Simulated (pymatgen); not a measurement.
# SrMnO₃ in two crystal structures

SrMnO₃ is shown here in two structures: orthorhombic Pmmm with a = 3.843 Å, b = 3.903 Å and c = 7.722 Å, and orthorhombic C222₁ with a = 5.551 Å, b = 9.573 Å and c = 9.289 Å; both cells were computed by DFT. Both X-ray powder patterns were calculated from the crystal structure from 0° to 45° for Cu Kα radiation (1.5418 Å) (kinematic theory, neutral, spherical atoms, B factors of 1.2 to 1.9 Å²). Lines under 2 % of the strongest are left out.

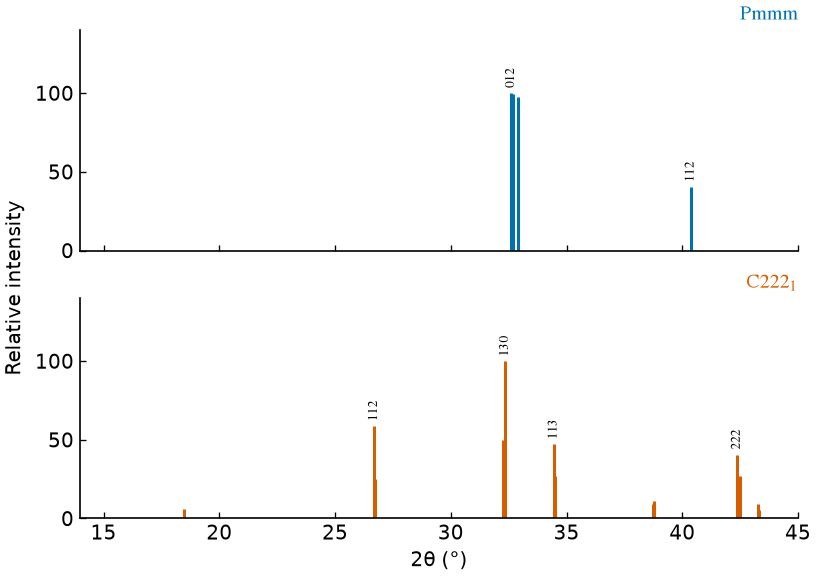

A line at 40.38° (41 %) points to Pmmm: C222₁ has none within 0.6° of it. A line at 26.70° (59 %) points to C222₁: Pmmm has none within 0.6° of it. The Pmmm form takes 11.6 Å³ an atom, the C222₁ form 12.3 Å³. The simulation doesn't tell which of the two is stable.

Run times and hardware (pymatgen, X-ray powder pattern, SrMnO3): 2 runs, 1.9 s each, on 1 thread of Arm Neoverse N1, shared host.
